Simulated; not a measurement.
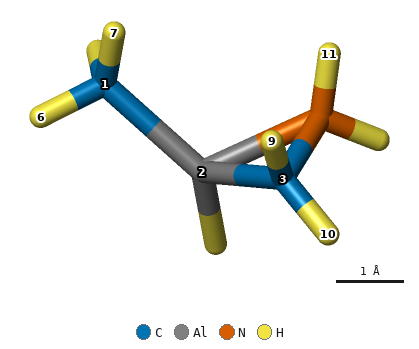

The input geometry (stick view, seen at a tilt; atoms are numbered from 1 in the order of the input). Sticks mark near contacts. Bond lengths as drawn: Al–C 1.95 to 1.96 Å, Al–H 1.59 Å, Al–N 2.00 Å, C–H 1.09 to 1.10 Å, C–N 1.53 Å and H–N 1.01 Å.

**Run report: C₂H₈AlN, single-point calculation**

The run: single-point calculation of C₂H₈AlN. Method and program: RHF-MP2, frozen core/def2-QZVPP.

The geometry comes from this level: PBE0-D4/def2-TZVP.

## Input file
```yaml
crystal:
  periodic: [false, false, false]
  atoms:
    - {symbol: C, position_ang: [-1.307231, 1.350471, -0.569905]}
    - {symbol: Al, position_ang: [-0.611600, -0.073902, 0.581703]}
    - {symbol: C, position_ang: [1.319412, -0.313570, 0.765406]}
    - {symbol: N, position_ang: [0.759216, -1.215094, -0.331447]}
    - {symbol: H, position_ang: [-2.153999, 1.010286, -1.173785]}
    - {symbol: H, position_ang: [-1.664259, 2.198260, 0.024207]}
    - {symbol: H, position_ang: [-0.545612, 1.739204, -1.253080]}
    - {symbol: H, position_ang: [-1.543530, -0.999700, 1.482371]}
    - {symbol: H, position_ang: [2.038665, 0.384962, 0.343661]}
    - {symbol: H, position_ang: [1.790239, -0.907510, 1.544771]}
    - {symbol: H, position_ang: [1.140149, -1.027969, -1.248350]}
    - {symbol: H, position_ang: [0.855549, -2.200638, -0.131450]}
basis:
  gaussian: {orbitals: "def2-QZVPP.json"}
correlation: {method: mp2}
```

Machine: 2 threads of Intel Xeon @ 3.00GHz, 11 GiB of memory available, shared host.

Command:
```bash
dft run in.yaml --threads 2 --pin off --events-out ev --progress --plain --max-ram 4352MiB
```

## What the program printed
```
Functional definition: HF
  name "HF"
  cite "Fock, Z. Phys. 61, 126 (1930) doi:10.1007/BF01340294"
  parent pbe
  exchange = exact_x
  correlation = 0
2828 factors; integrals over basis functions are off by at most 1.0e-3 eV
mean field evaluation 1: about -10249.3873 eV, gradient 4.3e1 eV
mean field evaluation 2: about -10249.4760 eV, gradient 4.3e1 eV
mean field evaluation 4: about -10254.0640 eV, gradient 3.7e0 eV
mean field evaluation 8: about -10254.1202 eV, gradient 2.4e-1 eV
mean field -10254.12056468 eV, -376.8319802596 hartree, gradient 1.9e-6 eV, S^2 0.000000; 0 other end points of the search recorded, 0 dependent functions left out
8 core orbitals not correlated: weight in the atoms' cores, before any rotation towards them, 1.000 or more for the frozen orbitals, at most 0.000 for the correlated occupied ones
reference -10254.12056468 eV, -376.8319802596 hartree; 12, 12 occupied and 461, 461 virtual orbitals, 2828 factors
second order -19.08937848 eV of doubles, -0.00000000 eV of singles
Total energy: -10273.20994317 eV, -377.5335019795 hartree
```

## Results in brief

```csv
quantity,value
outcome,converged
total energy,−10273.2099 eV
mean-field energy,−10254.1206 eV
SCF solution under orbital rotations,stable
wall time,29 s (CPU time 55 s)
peak memory,2.9 GiB
```
